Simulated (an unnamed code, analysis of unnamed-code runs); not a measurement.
**CaC2 (C2/m): vanadium_Ca, q = −1**

One charge state (−1) of a substitutional impurity in CaC2 (C2/m), run in a cell of 24 host atoms with 1 Ca taken out and 1 V put in.

Main program and level: unnamed code; plane-wave PAW DFT, PBEsol; relaxation and single points of a defect supercell at fixed charge in a uniform background.

### 1. Set-up

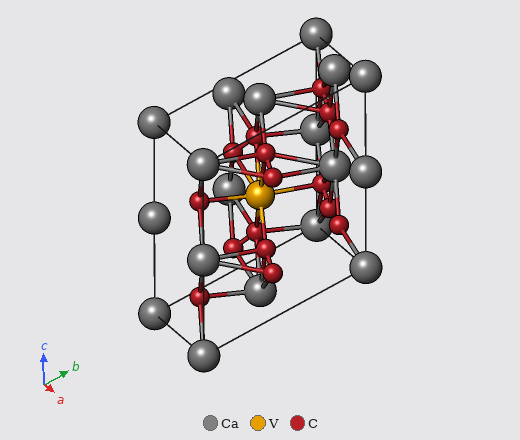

The starting structure, seen slightly off an axis (calcium grey, vanadium orange, carbon red). Bonds to atoms that aren't drawn are left out. Some periodic images of atoms are drawn too.

The cell holds 24 atoms: 7 Ca, 1 V and 16 C. Cell: a = 8.260 Å, b = 8.591 Å, c = 8.017 Å, α = 59.5°, β = 90.7°, γ = 56.8°. It derives from CaC2 (space group C2/m). Nearest the centre at fractional (0.477, 0.276, 0.523): V2 at 0.00 Å, C23 at 2.54 Å, C12 at 2.58 Å, C9 at 2.58 Å, C24 at 2.68 Å, C21 at 2.68 Å, C14 at 2.71 Å, C10 at 2.73 Å. The cell carries charge −1.

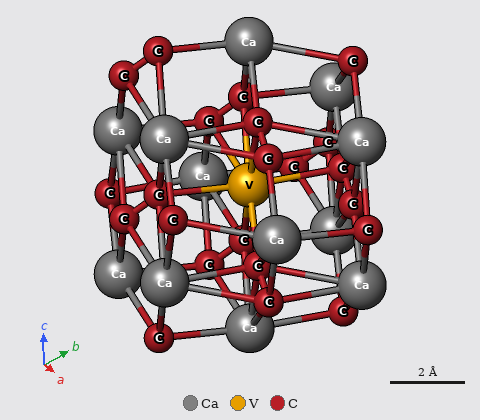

The atoms within 5 Å of the centre.

Screening for the image-charge correction: ε∞ = principal values (3.70, 4.21, 4.34), ε0 = principal values (8.41, 9.15, 10.14), from a response run on this crystal (DFPT, PBEsol) at that run's own cell.

The cell's shortest repeat is 7.6 Å.

### 2. Geometry, PBEsol

Random displacements of about 0.08 Å break the site symmetry at the start, so that the relaxation can reach a distorted minimum if there is one. Forces are taken at the zone centre alone. The cell holds 1 electron more than the neutral one, with a uniform background that keeps it neutral on the whole.

Contents of qm1.relax_smeared/input.yaml:

```yaml
crystal:
  lattice:
    - [-2.13491246, 3.77765578, 7.02812806]
    - [4.93589596, 0.0, 7.03119033]
    - [7.07080843, 3.77765578, 0.00306227]
  atoms:
    - { symbol: Ca, position: [0.47704726, 0.2763348, 0.02295274] }
    - { symbol: V, position: [0.47704726, 0.2763348, 0.52295274] }
    - { symbol: Ca, position: [0.97704726, 0.7763348, 0.02295274] }
    - { symbol: Ca, position: [0.97704726, 0.7763348, 0.52295274] }
    - { symbol: Ca, position: [0.02295274, 0.2236652, 0.47704726] }
    - { symbol: Ca, position: [0.02295274, 0.2236652, 0.97704726] }
    - { symbol: Ca, position: [0.52295274, 0.7236652, 0.47704726] }
    - { symbol: Ca, position: [0.52295274, 0.7236652, 0.97704726] }
    - { symbol: C, position: [0.24256438, 0.3228194, 0.25743562] }
    - { symbol: C, position: [0.24256438, 0.3228194, 0.75743562] }
    - { symbol: C, position: [0.74256438, 0.8228194, 0.25743562] }
    - { symbol: C, position: [0.74256438, 0.8228194, 0.75743562] }
    - { symbol: C, position: [0.25743562, 0.1771806, 0.24256438] }
    - { symbol: C, position: [0.25743562, 0.1771806, 0.74256438] }
    - { symbol: C, position: [0.75743562, 0.6771806, 0.24256438] }
    - { symbol: C, position: [0.75743562, 0.6771806, 0.74256438] }
    - { symbol: C, position: [0.30405385, 0.75492887, 0.19594615] }
    - { symbol: C, position: [0.30405385, 0.75492887, 0.69594615] }
    - { symbol: C, position: [0.80405385, 0.25492887, 0.19594615] }
    - { symbol: C, position: [0.80405385, 0.25492887, 0.69594615] }
    - { symbol: C, position: [0.19594615, 0.74507113, 0.30405385] }
    - { symbol: C, position: [0.19594615, 0.74507113, 0.80405385] }
    - { symbol: C, position: [0.69594615, 0.24507113, 0.30405385] }
    - { symbol: C, position: [0.69594615, 0.24507113, 0.80405385] }
  host:
    repeats: [1, 1, 1]
    atoms:
      - { symbol: Ca, position: [0.47704726, 0.2763348, 0.02295274] }
      - { symbol: Ca, position: [0.47704726, 0.2763348, 0.52295274] }
      # ... 22 more atoms of the perfect host
total_charge: -1
basis:
  ecutwfc: 420
  xc_grid: 2
hamiltonian:
  xc: pbesol
kpoints:
  mp_grid: { grid: [1, 1, 1] }
scf:
  occupations: { method: fermi_dirac, width: 0.01 }
  max_iter: 60
output:
  forces: true
  charged_corrections:
    epsilon: [[4.32, 0.0, -0.05], [0.0, 3.7, 0.0], [-0.05, 0.0, 4.23]]
    static_epsilon: [[8.89, 0.0, 0.78], [0.0, 9.15, 0.0], [0.78, 0.0, 9.66]]
    defect_position: [0.477047, 0.276335, 0.522953]
relax:
  f_tol: 0.01
  max_steps: 80
  random_displacement: { amplitude: 0.08, seed: 7 }
checkpoint:
  write: "../qm1.relax_smeared.run"
  compress: false
  write_wavefunctions: true
  write_every: 100000
```

Started as:

```
dft run input.yaml --threads 4 --pin off --max-ram 7536MiB --backend cpu --events-out ev --progress --plain --runs-dir out
```

Numbers of over 12 decimals in the logs are rounded to 6 here.

The program printed:

```text
[... repeated set-up lines and file paths are left out, and long positions are rounded to six places ...]
Engine: dft, x86_64-unknown-linux-gnu
Pseudopotentials: kind: paw
Pseudopotential: Ca, paw, valence charge 10, recommended cutoff 420 eV (normal), Ca.paw
Pseudopotential: V, paw, valence charge 13, recommended cutoff 420 eV (normal), V.paw
Pseudopotential: C, paw, valence charge 4, recommended cutoff 420 eV (normal), C.paw
Functional definition: PBEsol
  exchange = pbesol_x
  correlation = pbesol_c
Crystal: 24 atoms, lattice volume = 375.507 Å³
Basis set: ecut = 420 eV, 7349 PW (Γ), exchange–correlation on 120×120×108 points (8 copies of the dense FFT grid, shifted against one another)
Bands: 98, of which v1, the nominal top of the filled ones, is band 74 counted from 1 (73 counted from 0)
Symmetry: 1 space group operations
k-points: 1
Non-local potential: Ca, projectors of the file, l = 0: 3, l = 1: 2, l = 2: 2
Non-local potential: V, projectors of the file, l = 0: 3, l = 1: 2, l = 2: 3, l = 3: 1
Non-local potential: C, projectors of the file, l = 0: 2, l = 1: 2, l = 2: 1
PAW form: soft (Blöchl's): semilocal exchange-correlation on the pseudo side does not see the compensation charge
PAW frozen core: Ca, regenerated for the run's functional, and the local potential with it (the file was generated under x = pbe(κ = 0.804, μ = 0.219515), c = pbe(β = 0.066725))
PAW frozen core: V, regenerated for the run's functional, and the local potential with it (the file was generated under x = pbe(κ = 0.804, μ = 0.219515), c = pbe(β = 0.066725))
PAW frozen core: C, regenerated for the run's functional, and the local potential with it (the file was generated under x = pbe(κ = 0.804, μ = 0.219515), c = pbe(β = 0.066725))
PAW one-centre angular grid: Ca, 110 points (default); XC on 64 Gauss nodes
PAW one-centre angular grid: V, 590 points (default); XC on 64 Gauss nodes
PAW one-centre angular grid: C, 110 points (default); XC on 64 Gauss nodes
Initial density: superposition of atomic densities (neutral atoms scaled as one to the charged cell's electrons: chi_scale 0, normalization atom), corrected by the library's trained network
Initial wavefunctions: pseudopotential atomic-orbital guess
Functional: x = pbesol(κ = 0.804, μ = 0.123457), c = pbesol(β = 0.046)
SCF iter   1: F=—  HF=-19374.594299 eV  |F-HF|=—  |Δ(HF+E_count)|=         —  Δρ=5.34e-2  dr2=1.91e1  ethr=1.77e-3  ⟨swp⟩=6.0  Hψ=386  notcnv=0  defer=8
preconditioner: auto → Resta (q_TF=auto, 2.336 Å⁻¹)  ε∞=3.5  [insulator: Δε(μ)=0.727 eV  Ē_g=13.556 eV  σ=0.010 eV  W_gap=1.00  n_scr=72 (ndim 8)  ℏωp=21.5 eV  f_vac=0.000  D(μ)=0.00/eV (n_scr^D=0)  ε∞_Penn≈3.5]
SCF iter   2: F=—  HF=-19373.477382 eV  |F-HF|=—  |Δ(HF+E_count)|=    1.12e0  Δρ=2.52e-2  dr2=3.80e0  ethr=1.77e-3  ⟨swp⟩=2.0  Hψ=120  notcnv=0  defer=19
SCF iter   3: F=—  HF=-19373.263003 eV  |F-HF|=—  |Δ(HF+E_count)|=   2.14e-1  Δρ=3.85e-2  dr2=4.15e0  ethr=1.77e-3  ⟨swp⟩=2.0  Hψ=158  notcnv=0  defer=19
SCF iter   4: F=—  HF=-19373.198694 eV  |F-HF|=—  |Δ(HF+E_count)|=   6.43e-2  Δρ=9.07e-3  dr2=1.49e-1  ethr=1.77e-3  ⟨swp⟩=2.0  Hψ=114  notcnv=0  defer=19
SCF iter   5: F=—  HF=-19373.194114 eV  |F-HF|=—  |Δ(HF+E_count)|=   4.58e-3  Δρ=8.11e-3  dr2=1.56e-1  ethr=1.00e-4  ⟨swp⟩=2.0  Hψ=83  notcnv=0  defer=19
SCF iter   6: F=—  HF=-19373.185175 eV  |F-HF|=—  |Δ(HF+E_count)|=   8.94e-3  Δρ=7.26e-3  dr2=1.59e-1  ethr=1.00e-4  ⟨swp⟩=2.0  Hψ=83  notcnv=0  defer=19
SCF iter   7: F=—  HF=-19373.171358 eV  |F-HF|=—  |Δ(HF+E_count)|=   1.38e-2  Δρ=4.46e-3  dr2=4.87e-2  ethr=1.00e-4  ⟨swp⟩=2.0  Hψ=83  notcnv=0  defer=19
SCF iter   8: F=—  HF=-19373.168395 eV  |F-HF|=—  |Δ(HF+E_count)|=   2.96e-3  Δρ=2.38e-3  dr2=1.44e-2  ethr=3.29e-5  ⟨swp⟩=2.0  Hψ=80  notcnv=0  defer=19
SCF iter   9: F=—  HF=-19373.170947 eV  |F-HF|=—  |Δ(HF+E_count)|=   2.55e-3  Δρ=7.26e-3  dr2=1.42e-1  ethr=9.70e-6  ⟨swp⟩=2.0  Hψ=158  notcnv=0  defer=19  recentre
SCF iter  10: F=—  HF=-19373.167759 eV  |F-HF|=—  |Δ(HF+E_count)|=   3.19e-3  Δρ=1.15e-3  dr2=3.02e-3  ethr=9.70e-6  ⟨swp⟩=2.0  Hψ=80  notcnv=0  defer=19
SCF iter  11: F=—  HF=-19373.167692 eV  |F-HF|=—  |Δ(HF+E_count)|=   6.69e-5  Δρ=7.61e-4  dr2=1.06e-3  ethr=2.04e-6  ⟨swp⟩=1.0  Hψ=79  notcnv=0  defer=19
SCF iter  12: F=—  HF=-19373.168079 eV  |F-HF|=—  |Δ(HF+E_count)|=   3.88e-4  Δρ=4.07e-4  dr2=2.32e-4  ethr=7.14e-7  ⟨swp⟩=1.0  Hψ=98  notcnv=0  defer=19
SCF iter  13: F=—  HF=-19373.168067 eV  |F-HF|=—  |Δ(HF+E_count)|=   1.29e-5  Δρ=1.27e-4  dr2=3.35e-5  ethr=1.57e-7  ⟨swp⟩=1.0  Hψ=79  notcnv=0  defer=19
SCF iter  14: F=—  HF=-19373.168066 eV  |F-HF|=—  |Δ(HF+E_count)|=   6.32e-7  Δρ=8.34e-5  dr2=1.94e-5  ethr=2.27e-8  ⟨swp⟩=1.0  Hψ=79  notcnv=0  defer=19
SCF iter  15: F=—  HF=-19373.168066 eV  |F-HF|=—  |Δ(HF+E_count)|=   2.30e-7  Δρ=6.47e-5  dr2=1.24e-5  ethr=1.31e-8  ⟨swp⟩=1.0  Hψ=79  notcnv=0  defer=19
SCF iter  16: F=-19373.168063 eV  HF=-19373.168065 eV  |F-HF|=2.10e-6  |Δ(HF+E_count)|=   3.64e-7  Δρ=2.81e-5  dr2=2.44e-6  ethr=1.69e-9  ⟨swp⟩=2.0  Hψ=255  notcnv=0
SCF 1 converged in 16 iterations: F = -19373.168063 eV  dr2 = 2.44e-6
  greatest PAW one-centre occupation: 0.999 electrons in one spin orbital (limit 2), on the V atom at site 1 (counted from 0), in its partial waves of l = 0
relax step   1: F+E_penalty+E_count = -19373.16806328 eV  Δ(F+E_penalty+E_count) = +0.000e0 eV  max|allowed force component| = 1.058e1 eV/Å  Δτ_max = 0.0000 Å  (16 SCF iters, dr2 threshold 2.50e-6 eV, accepted)
[... the SCF cycles and remarks between the steps are left out from here to the last step ...]
relax step   2: F+E_penalty+E_count = -19376.35890482 eV  Δ(F+E_penalty+E_count) = -3.191e0 eV  max|allowed force component| = 2.063e0 eV/Å  Δτ_max = 0.1907 Å  (8 SCF iters, dr2 threshold 1.00e-4 eV, accepted)
relax step   3: F+E_penalty+E_count = -19377.24183914 eV  Δ(F+E_penalty+E_count) = -8.829e-1 eV  max|allowed force component| = 1.022e0 eV/Å  Δτ_max = 0.1950 Å  (7 SCF iters, dr2 threshold 1.00e-4 eV, accepted)
relax step   4: F+E_penalty+E_count = -19377.46129545 eV  Δ(F+E_penalty+E_count) = -2.195e-1 eV  max|allowed force component| = 1.080e0 eV/Å  Δτ_max = 0.1676 Å  (6 SCF iters, dr2 threshold 6.53e-5 eV, accepted)
relax step   5: F+E_penalty+E_count = -19377.59247115 eV  Δ(F+E_penalty+E_count) = -1.312e-1 eV  max|allowed force component| = 9.035e-1 eV/Å  Δτ_max = 0.0881 Å  (6 SCF iters, dr2 threshold 1.00e-4 eV, accepted)
relax step   6: F+E_penalty+E_count = -19377.64213738 eV  Δ(F+E_penalty+E_count) = -4.967e-2 eV  max|allowed force component| = 4.180e-1 eV/Å  Δτ_max = 0.1627 Å  (6 SCF iters, dr2 threshold 1.00e-4 eV, accepted)
relax step   7: F+E_penalty+E_count = -19377.68428493 eV  Δ(F+E_penalty+E_count) = -4.215e-2 eV  max|allowed force component| = 2.080e-1 eV/Å  Δτ_max = 0.0782 Å  (6 SCF iters, dr2 threshold 3.74e-5 eV, accepted)
relax step   8: F+E_penalty+E_count = -19377.68666403 eV  Δ(F+E_penalty+E_count) = -2.379e-3 eV  max|allowed force component| = 1.167e-1 eV/Å  Δτ_max = 0.0598 Å  (6 SCF iters, dr2 threshold 9.26e-6 eV, accepted)
relax step   9: F+E_penalty+E_count = -19377.69515128 eV  Δ(F+E_penalty+E_count) = -8.487e-3 eV  max|allowed force component| = 2.602e-2 eV/Å  Δτ_max = 0.0393 Å  (6 SCF iters, dr2 threshold 3.37e-6 eV, accepted)
relax step  10: F+E_penalty+E_count = -19377.69553291 eV  Δ(F+E_penalty+E_count) = -3.816e-4 eV  max|allowed force component| = 1.809e-2 eV/Å  Δτ_max = 0.0112 Å  (6 SCF iters, accepted)
relax step  11: F+E_penalty+E_count = -19377.69574286 eV  Δ(F+E_penalty+E_count) = -2.099e-4 eV  max|allowed force component| = 1.312e-2 eV/Å  Δτ_max = 0.0110 Å  (6 SCF iters, accepted)
SCF iter   1: F=—  HF=-19377.695447 eV  |F-HF|=—  |Δ(HF+E_count)|=         —  Δρ=2.45e-4  dr2=1.51e-4  ethr=1.01e-6  ⟨swp⟩=6.0  Hψ=268  notcnv=0  defer=17
SCF iter   2: F=—  HF=-19377.695405 eV  |F-HF|=—  |Δ(HF+E_count)|=   4.21e-5  Δρ=1.20e-4  dr2=3.27e-5  ethr=1.02e-7  ⟨swp⟩=2.0  Hψ=118  notcnv=0  defer=17
SCF iter   3: F=—  HF=-19377.695806 eV  |F-HF|=—  |Δ(HF+E_count)|=   4.01e-4  Δρ=1.54e-5  dr2=8.17e-7  ethr=2.21e-8  ⟨swp⟩=2.0  Hψ=144  notcnv=0  defer=17
iter 4 did not close the SCF: its close was put off for the readings that it lacked (scf_convergence_deferred on its scf_iter line)
SCF iter   4: F=-19377.695806 eV  HF=-19377.695806 eV  |F-HF|=1.37e-8  |Δ(HF+E_count)|=   7.78e-8  Δρ=4.21e-6  dr2=8.37e-8  ethr=5.52e-10  ⟨swp⟩=2.0  Hψ=143  notcnv=0  defer=17
iter 5 did not close the SCF: its close was put off for the readings that it lacked (scf_convergence_deferred on its scf_iter line)
SCF iter   5: F=-19377.695806 eV  HF=-19377.695806 eV  |F-HF|=8.00e-10  |Δ(HF+E_count)|=   2.70e-9  Δρ=1.43e-6  dr2=6.80e-9  ethr=5.66e-11  ⟨swp⟩=2.0  Hψ=144  notcnv=0  defer=17
SCF iter   6: F=-19377.695806 eV  HF=-19377.695806 eV  |F-HF|=6.48e-10  |Δ(HF+E_count)|=  9.50e-10  Δρ=7.85e-7  dr2=1.28e-9  ethr=4.60e-12  ⟨swp⟩=1.0  Hψ=257  notcnv=0
SCF 12 converged in 6 iterations: F = -19377.695806 eV  dr2 = 1.28e-9
relax step  12: F+E_penalty+E_count = -19377.69580575 eV  Δ(F+E_penalty+E_count) = -6.290e-5 eV  max|allowed force component| = 5.067e-3 eV/Å  Δτ_max = 0.0031 Å  (6 SCF iters, accepted)
NSCF: frozen V_eff on 1 k-points
the band table was solved once a step of the walk had ended and its energy, with any forces and stress, was formed, with the checks that follow a solve (481 applications of the Hamiltonian). They found nothing against the state; [...]
SCF converged after 6 iterations
Free energy (F): -19377.695806 eV
Harris-Foulkes:  -19377.695806 eV  (|F-HF|=6.48e-10)
Internal energy: -19377.695806 eV  (E = F + TS)
E sigma→0 (E₀):  -19377.695806 eV
Fermi energy:    6.092530 eV
--- Per-component energies (eV) ---
  E_band       = -1332.638681
  E_kinetic    = 3661.761671
  E_local      = -8731.560553  (includes V_loc(G=0)·N_el)
  E_nonlocal   = 853.891084
  E_hartree    = 2962.102294
  E_xc         = -1834.072650
  E_vxc        = -2292.927815  (∫ρ·V_xc dr)
  E_paw        = -8461.163092  (= ΣΔE_a)
  E_vpaw       = -748.008189  (= ΣTr[D̂ρ^β])
  E_aug_tail   = 0.000322  (compensation charges beyond the density's cutoff)
  E_ewald      = -7829.973729
  E_core_change = 1.318847  (= ΣΔE_core)
  E_smearing   = -0.000000  (= −TS)
  E_closure    = -0.000000  (closes the sum)
  E_deformation_potential = -14.277492  (in the stress; not in F)
  Σ components = -19377.695806   (vs F -19377.695806, Δ=0.00e0)
--- Forces (eV/Å), atoms counted from 1 ---
  atom   1  Ca    -0.00006976    -0.00000584     0.00013510
  atom   2  V      0.00168294    -0.00184714     0.00230472
  atom   3  Ca    -0.00102306    -0.00055508    -0.00064031
  atom   4  Ca    -0.00028695    -0.00002064    -0.00011627
  atom   5  Ca     0.00084784    -0.00010178    -0.00110858
  atom   6  Ca     0.00057675    -0.00016779     0.00064154
  atom   7  Ca     0.00111268     0.00101372     0.00066094
  atom   8  Ca    -0.00002400    -0.00039178    -0.00008434
  atom   9  C     -0.00077547     0.00320281     0.00083498
  atom  10  C      0.00055502     0.00045295     0.00017023
  atom  11  C      0.00093121     0.00014023     0.00215759
  atom  12  C     -0.00056274    -0.00108932    -0.00009956
  atom  13  C      0.00002873    -0.00197270    -0.00190792
  atom  14  C      0.00003547    -0.00024433    -0.00063303
  atom  15  C     -0.00070559    -0.00013712    -0.00140913
  atom  16  C     -0.00024538     0.00049082    -0.00182489
  atom  17  C      0.00003053    -0.00165079    -0.00033434
  atom  18  C     -0.00034395     0.00009772     0.00032416
  atom  19  C     -0.00441598    -0.00072117     0.00506766
  atom  20  C      0.00273522     0.00296143    -0.00190266
  atom  21  C     -0.00141952     0.00018904     0.00043007
  atom  22  C      0.00119094     0.00015250    -0.00047341
  atom  23  C      0.00321707     0.00014487    -0.00474878
  atom  24  C     -0.00306482     0.00005933     0.00258268
  max |Σ_I F_I| component: 2.64e-5 eV/Å
--- Charged-cell corrections in eV (Makov–Payne, q = -1.000 e, ε = [[8.890, 0.000, 0.780], [0.000, 9.150, 0.000], [0.780, 0.000, 9.660]]) ---
  F (periodic)     = -19377.695806  (uncorrected; the corrections below are reported, never added to it)
  E_corr1          = +0.312791  (monopole, q²α_M/2ε̄L, of the cell on which ε is isotropic)
  F Makov-Payne    = -19377.383015  (F + E_corr1; no measured alignment; for a localised charge, not one spread in a band: unchecked)
  no potential alignment in this run, which stands beside a crystal: run the host's input off dft write-host-input, and read the two finished runs by dft place-levels (neither reads a slab, a wire or a sheet, whose cell leaves a vacuum)
--- Band table (eV) ---
  k-point 0: bands = ["-58.1576", "-34.5374", "-34.3168", "-34.0544", [... 90 left out ...] "10.8422", "10.8865", "10.9987", "11.1771"]
--- Relaxed structure (12 steps of the walk, 12 accepted, 0 SCFs on fresh bases) ---
  F+E_penalty+E_count = -19377.69580575 eV   max|allowed force component| = 5.067e-3 eV/Å
  atoms:
    - { symbol: Ca, position: [0.476245, 0.274708, 0.020681] }
    - { symbol: V, position: [0.509273, 0.296684, 0.487970] }
    - { symbol: Ca, position: [0.976463, 0.762665, 0.020778] }
    - { symbol: Ca, position: [0.976385, 0.774592, 0.520889] }
    - { symbol: Ca, position: [0.020689, 0.215335, 0.481840] }
    - { symbol: Ca, position: [0.007383, 0.236849, 0.989751] }
    - { symbol: Ca, position: [0.520091, 0.721667, 0.476865] }
    - { symbol: Ca, position: [0.515318, 0.720636, 0.976559] }
    - { symbol: C, position: [0.324803, 0.275068, 0.323730] }
    - { symbol: C, position: [0.228120, 0.322143, 0.768925] }
    - { symbol: C, position: [0.738725, 0.817334, 0.258386] }
    - { symbol: C, position: [0.673390, 0.926503, 0.672324] }
    - { symbol: C, position: [0.244114, 0.228629, 0.239732] }
    - { symbol: C, position: [0.244636, 0.176427, 0.752598] }
    - { symbol: C, position: [0.757717, 0.672309, 0.239489] }
    - { symbol: C, position: [0.757523, 0.715292, 0.753212] }
    - { symbol: C, position: [0.329142, 0.699443, 0.217192] }
    - { symbol: C, position: [0.302130, 0.749230, 0.695041] }
    - { symbol: C, position: [0.791567, 0.245323, 0.205644] }
    - { symbol: C, position: [0.779905, 0.248663, 0.667852] }
    - { symbol: C, position: [0.226680, 0.679963, 0.334644] }
    - { symbol: C, position: [0.193853, 0.739816, 0.803329] }
    - { symbol: C, position: [0.680360, 0.267505, 0.316831] }
    - { symbol: C, position: [0.662454, 0.244154, 0.770337] }
```

Wall time 14 s (4 threads of AMD EPYC 7R43, shared host); peak memory 0.56 GiB.

[end of part 1 of 2]

[Logs are printed without paths, hosts, clocks, repeated set-up lines and the standing remarks that a program may print on its own settings, such as how far it seeks lower states.]

[Hosts, paths, dates, database ids (printed as entryN), source tags and the programs' standing remarks are cut or masked in the printed files.]

[A defect's name tells the site on which it was built; relaxed atoms can leave that site.]

[For some hosts the program warned that the k-mesh of the response run may be too coarse for force constants and the static dielectric constant; such warnings are not shown here.]
